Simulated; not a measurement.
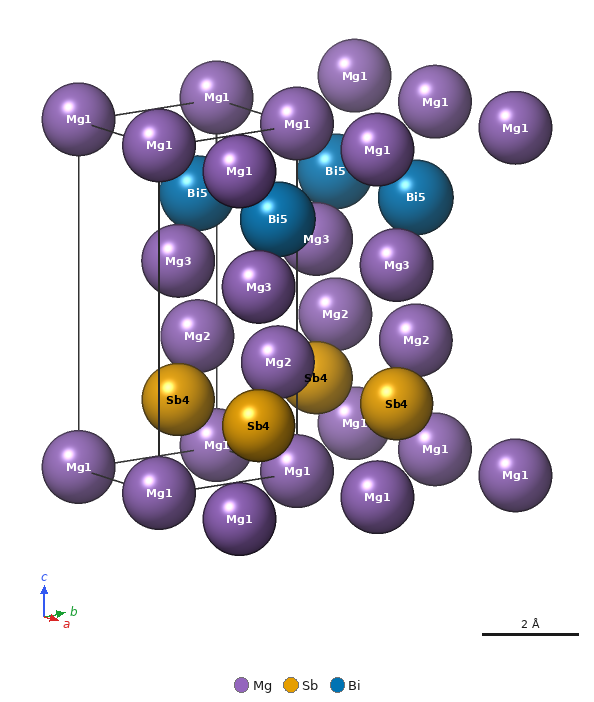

The structure (spheres-only view of the cell of the calculation, repeated 2 × 2 × 1, seen slightly off an axis; atoms are numbered from 1 in the order of the input). An atom can appear more than once, as a periodic image.

# Single-point calculation, with input and output: Mg₃BiSb (part 1 of 2)

- system: Mg₃BiSb (P3m1, 5 atoms in the cell)
- method: DFT, PBE with spin-orbit coupling, plane waves, PAW

The structure derives from a Materials Project entry. The geometry comes from this level: r2SCAN. Figures and captions count atoms from 1; the log counts them from 0 in places.

### Log
```
scf.n_extra_bands = 10 over 60 filled bands (N_el = 60.0): the run solves 70 bands
Engine: dft, aarch64-unknown-linux-gnu
Pseudopotentials: kind: paw_fr
Pseudopotential: Mg, paw_fr, valence charge 10, recommended cutoff 420 eV (normal), Mg.paw#standard-fr
Pseudopotential: Sb, paw_fr, valence charge 15, recommended cutoff 420 eV (normal), Sb.paw#standard-fr
Pseudopotential: Bi, paw_fr, valence charge 15, recommended cutoff 420 eV (normal), Bi.paw#standard-fr
Functional definition: PBE
  parameter kappa = 0.804
  parameter beta = 0.06672455060314922
  exchange = pbe_x(kappa = kappa, mu = beta*pi^2/3)
  correlation = pbe_c(beta = beta)
non-collinear run that drives no moment, with spin-orbit: no starting moment large enough to seed its density (crystal.atoms[].spin), no starting occupations that ask for one, no magnetisation constraint and no magnetic field, so the semilocal B_xc is pinned to zero
Crystal: 5 atoms, lattice volume = 135.119 Å³
Basis set: ecut = 420 eV, 2671 PW (Γ), exchange–correlation on 64×64×100 points (8 copies of the dense FFT grid, shifted against one another)
Bands: 70, of which v1, the nominal top of the filled ones, is band 60 counted from 1 (59 counted from 0)
Symmetry: 6 space group operations + 6 with time reversal
Magnetic group: BNS 156.50 (UNI 1280), of the structure as read, at distance tolerance 5.1e-5 Å
k-points: 24 of 144 (time reversal used)
Projection manifold: j_resolved (fully-relativistic pseudo-atomic orbitals)
Non-local potential: Mg, projectors of the file, l = 0: 3, l = 1: 4, l = 2: 2
Non-local potential: Sb, projectors of the file, l = 0: 2, l = 1: 4, l = 2: 4, l = 3: 4
Non-local potential: Bi, projectors of the file, l = 0: 2, l = 1: 4, l = 2: 4, l = 3: 4
PAW form: soft (Blöchl's): semilocal exchange-correlation on the pseudo side does not see the compensation charge
PAW one-centre angular grid: Mg, 110 points (default); XC on 96 Gauss nodes
PAW one-centre angular grid: Sb, 590 points (default); XC on 96 Gauss nodes
PAW one-centre angular grid: Bi, 590 points (default); XC on 96 Gauss nodes
Initial density: superposition of atomic densities (chi_scale 0.1, normalization cell, long waves kept (reshape's long-wave potential 0.05 eV rms))
Initial wavefunctions: pseudopotential atomic-orbital guess
Functional: x = pbe(κ = 0.804, μ = 0.2195149727645171), c = pbe(β = 0.06672455060314922)
SCF iter   1: F=—  HF=-24698.463436 eV  |F-HF|=—  |Δ(HF+E_count)|=         —  Δρ=2.88e-2  dr2=1.26e0  dr2_m=0.00e0 (ungated)  ethr=3.10e-3  |M|=0.00e0 ∫|m|=0.00e0 μB  |m|>n=0.0e0 m-floor=0.0e0 τ_xc=0.0e0  β_m=0.30  ⟨swp⟩=10.2  Hψ=8624  notcnv=0
preconditioner: auto → Kerker (q_TF=auto, 2.383 Å⁻¹)  [metal: Δε(μ)=0.022 eV  Ē_g=6.912 eV  σ=0.020 eV  W_gap=0.25  n_scr=34 (ndim 8)  ℏωp=12.8 eV  f_vac=0.004  D(μ)=1.45/eV (n_scr^D=2)]
spin=Noncollinear: Kerker preconditioning applied to the charge; magnetization (m_x, m_y, m_z) channels mix plain (no charge-response kernel on spin).
SCF iter   2: F=—  HF=-24698.334681 eV  |F-HF|=—  |Δ(HF+E_count)|=   1.29e-1  Δρ=2.10e-2  dr2=7.86e-1  dr2_m=0.00e0 (ungated)  ethr=2.10e-3  |M|=0.00e0 ∫|m|=0.00e0 μB  |m|>n=0.0e0 m-floor=0.0e0 τ_xc=0.0e0  β_m=0.65  ⟨swp⟩=2.0  Hψ=2077  notcnv=0  defer=98
SCF iter   3: F=—  HF=-24698.255442 eV  |F-HF|=—  |Δ(HF+E_count)|=   7.92e-2  Δρ=4.06e-3  dr2=5.15e-2  dr2_m=0.00e0 (ungated)  ethr=1.31e-3  |M|=0.00e0 ∫|m|=0.00e0 μB  |m|>n=0.0e0 m-floor=0.0e0 τ_xc=0.0e0  β_m=0.80  ⟨swp⟩=3.0  Hψ=2743  notcnv=0  defer=98
SCF iter   4: F=—  HF=-24698.252688 eV  |F-HF|=—  |Δ(HF+E_count)|=   2.75e-3  Δρ=1.25e-3  dr2=5.93e-3  dr2_m=0.00e0 (ungated)  ethr=8.59e-5  |M|=0.00e0 ∫|m|=0.00e0 μB  |m|>n=0.0e0 m-floor=0.0e0 τ_xc=0.0e0  β_m=0.90  ⟨swp⟩=3.0  Hψ=2191  notcnv=0  defer=98
SCF iter   5: F=—  HF=-24698.252310 eV  |F-HF|=—  |Δ(HF+E_count)|=   3.78e-4  Δρ=4.69e-4  dr2=4.85e-4  dr2_m=0.00e0 (ungated)  ethr=9.88e-6  |M|=0.00e0 ∫|m|=0.00e0 μB  |m|>n=0.0e0 m-floor=0.0e0 τ_xc=0.0e0  β_m=0.92  ⟨swp⟩=2.1  Hψ=2523  notcnv=0  defer=98
SCF iter   6: F=—  HF=-24698.252464 eV  |F-HF|=—  |Δ(HF+E_count)|=   1.53e-4  Δρ=1.82e-4  dr2=1.05e-4  dr2_m=0.00e0 (ungated)  ethr=8.09e-7  |M|=0.00e0 ∫|m|=0.00e0 μB  |m|>n=0.0e0 m-floor=0.0e0 τ_xc=0.0e0  β_m=0.96  ⟨swp⟩=2.0  Hψ=2448  notcnv=0  defer=98
SCF iter   7: F=—  HF=-24698.252524 eV  |F-HF|=—  |Δ(HF+E_count)|=   6.07e-5  Δρ=8.76e-5  dr2=3.40e-5  dr2_m=0.00e0 (ungated)  ethr=1.75e-7  |M|=0.00e0 ∫|m|=0.00e0 μB  |m|>n=0.0e0 m-floor=0.0e0 τ_xc=0.0e0  β_m=0.98  ⟨swp⟩=2.0  Hψ=1978  notcnv=0  defer=98
SCF iter   8: F=—  HF=-24698.252555 eV  |F-HF|=—  |Δ(HF+E_count)|=   3.11e-5  Δρ=3.38e-5  dr2=6.72e-6  dr2_m=0.00e0 (ungated)  ethr=5.67e-8  |M|=0.00e0 ∫|m|=0.00e0 μB  |m|>n=0.0e0 m-floor=0.0e0 τ_xc=0.0e0  β_m=0.99  ⟨swp⟩=2.0  Hψ=2043  notcnv=0  defer=98
SCF iter   9: F=—  HF=-24698.252555 eV  |F-HF|=—  |Δ(HF+E_count)|=   1.97e-7  Δρ=1.43e-5  dr2=1.62e-6  dr2_m=0.00e0 (ungated)  ethr=1.12e-8  |M|=0.00e0 ∫|m|=0.00e0 μB  |m|>n=0.0e0 m-floor=0.0e0 τ_xc=0.0e0  β_m=0.99  ⟨swp⟩=2.0  Hψ=2082  notcnv=0  defer=98
SCF iter  10: F=-24698.252555 eV  HF=-24698.252555 eV  |F-HF|=4.29e-8  |Δ(HF+E_count)|=   2.82e-7  Δρ=4.76e-6  dr2=6.72e-8  dr2_m=0.00e0 (ungated)  ethr=1.67e-10  |M|=0.00e0 ∫|m|=0.00e0 μB  |m|>n=0.0e0 m-floor=0.0e0 τ_xc=0.0e0  ⟨swp⟩=16.2  Hψ=14121  notcnv=0
SCF 1 converged in 10 iterations: F = -24698.252555 eV  dr2 = 6.72e-8
  greatest PAW one-centre occupation: 1.000 electrons in one spin orbital (limit 2), on the Mg atom at site 2 (counted from 0), in its partial waves of l = 0
```

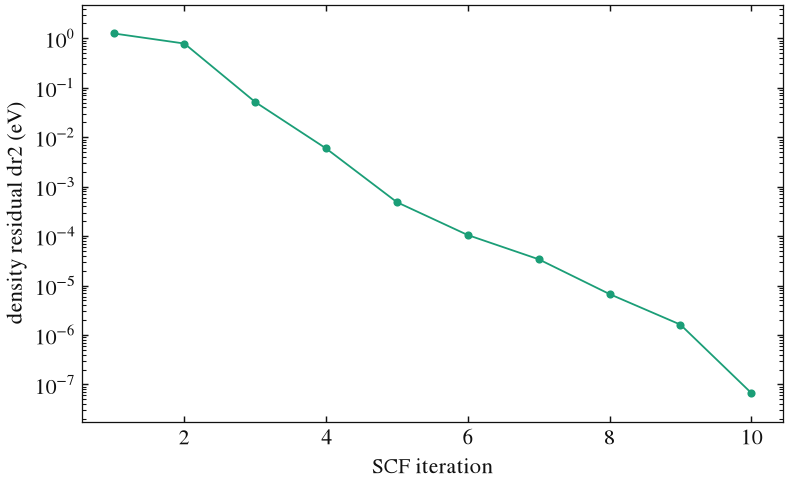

Convergence of the self-consistent field: density residual dr2 against the SCF iteration. The residual falls at every step.

```
NSCF: frozen V_eff on 8 k-points
SCF converged after 10 iterations
Magnetization: |M| = 0.0000 μB,  M = (+0.0000, +0.0000, +0.0000) μB
Absolute magnetization: 0.0000 μB (∫|m|)
  site 0: m = (+0.0000, +0.0000, +0.0000) μB, |m| = 0.0000 μB  (R = 1.29 Å)
  site 1: m = (+0.0000, +0.0000, +0.0000) μB, |m| = 0.0000 μB  (R = 1.17 Å)
  site 2: m = (+0.0000, +0.0000, +0.0000) μB, |m| = 0.0000 μB  (R = 1.19 Å)
  site 3: m = (+0.0000, +0.0000, +0.0000) μB, |m| = 0.0000 μB  (R = 1.17 Å)
  site 4: m = (+0.0000, +0.0000, +0.0000) μB, |m| = 0.0000 μB  (R = 1.19 Å)
Free energy (F): -24698.252555 eV
Harris-Foulkes:  -24698.252555 eV  (|F-HF|=4.29e-8)
Internal energy: -24698.250588 eV  (E = F + TS)
E sigma→0 (E₀):  -24698.251572 eV
Entropy (-TS):   -0.001967 eV (-0.393 meV/atom)
Fermi energy:    7.750609 eV
--- Per-component energies (eV) ---
  E_band       = -1359.390210
  E_kinetic    = 740.382322
  E_local      = -8231.319546  (includes V_loc(G=0)·N_el)
  E_nonlocal   = 1208.468412
  E_hartree    = 3073.680528
  E_xc         = -376.580925
  E_vxc        = -352.665489  (∫ρ·V_xc dr)
  E_paw        = -16164.435905  (= ΣΔE_a)
  E_vpaw       = -871.619283  (= ΣTr[D̂ρ^β])
  E_aug_tail   = -0.000394  (compensation charges beyond the density's cutoff)
  E_ewald      = -4948.445080
  E_smearing   = -0.001967  (= −TS)
  E_closure    = 0.000000  (closes the sum)
  Σ components = -24698.252555   (vs F -24698.252555, Δ=0.00e0)
--- Forces (eV/Å), atoms counted from 1 ---
  atom   1  Mg     0.00000000     0.00000000     0.04908868
  atom   2  Mg    -0.00000000    -0.00000000    -0.01228255
  atom   3  Mg     0.00000000     0.00000000    -0.06018906
  atom   4  Sb     0.00000000    -0.00000000    -0.15580156
  atom   5  Bi     0.00000000     0.00000000     0.17921989
  max |Σ_I F_I| component: 3.54e-5 eV/Å
--- Stress (GPa, compression-positive) ---
        1.107277       0.000000       0.000000
        0.000000       1.107277      -0.000000
        0.000000      -0.000000       0.917724
  P = ⅓ Tr σ = 1.0441 GPa (10.441 kbar)
--- Band table (eV; the first three rows and the last of 24) ---
  k-point 0: bands = ["-69.4769", "-69.4769", "-68.8690", "-68.8690", "-68.8276", "-68.8276", "-36.4234", "-36.4234", "-36.1366", "-36.1366", "-36.1329", "-36.1329", "-35.8160", "-35.8160", "-35.7746", "-35.7746", "-35.5292", "-35.5292", "-35.5269", "-35.5269", "-35.4888", "-35.4888", "-35.4845", "-35.4845", "-21.4935", "-21.4935", "-21.4901", "-21.4901", "-20.2601", "-20.2601", "-20.2520", "-20.2520", "-20.2469", "-20.2469", "-16.0943", "-16.0943", "-16.0932", "-16.0932", "-13.1331", "-13.1331", "-13.1153", "-13.1153", "-13.1053", "-13.1053", "-3.5273", "-3.5273", "-1.9738", "-1.9738", "2.5869", "2.5869", "5.9499", "5.9499", "6.4527", "6.4527", "6.6986", "6.6986", "7.7744", "7.7744", "7.8377", "7.8377", "8.0785", "8.0785", "8.6040", "8.6040", "10.6048", "10.6048", "10.6308", "10.6308", "11.3958", "11.3958"]
  k-point 1: bands = ["-69.4769", "-69.4769", "-68.8690", "-68.8690", "-68.8276", "-68.8276", "-36.4234", "-36.4234", "-36.1366", "-36.1366", "-36.1329", "-36.1329", "-35.8160", "-35.8160", "-35.7746", "-35.7746", "-35.5292", "-35.5292", "-35.5269", "-35.5269", "-35.4888", "-35.4888", "-35.4845", "-35.4845", "-21.4935", "-21.4935", "-21.4901", "-21.4901", "-20.2601", "-20.2601", "-20.2520", "-20.2520", "-20.2469", "-20.2469", "-16.0943", "-16.0943", "-16.0932", "-16.0932", "-13.1331", "-13.1331", "-13.1153", "-13.1153", "-13.1053", "-13.1053", "-3.4661", "-3.4661", "-2.1217", "-2.1217", "3.0682", "3.0682", "5.6311", "5.6311", "6.2731", "6.2731", "6.7603", "6.7619", "6.8373", "6.8373", "7.7073", "7.7083", "8.6898", "8.6898", "9.1401", "9.1401", "10.3811", "10.3931", "10.3931", "10.3960", "11.2411", "11.2411"]
```

Timing: the run behind this (5 atoms in its input) needed 43 s (wall time) on 4 threads of Arm Neoverse N1, with a peak memory of 1.2 GiB. Command: `dft run input.yaml --threads 4 --pin off --max-ram 5529MiB --backend cpu --events-out ev --progress --plain --runs-dir out`. The host was shared, and the program was a development build.
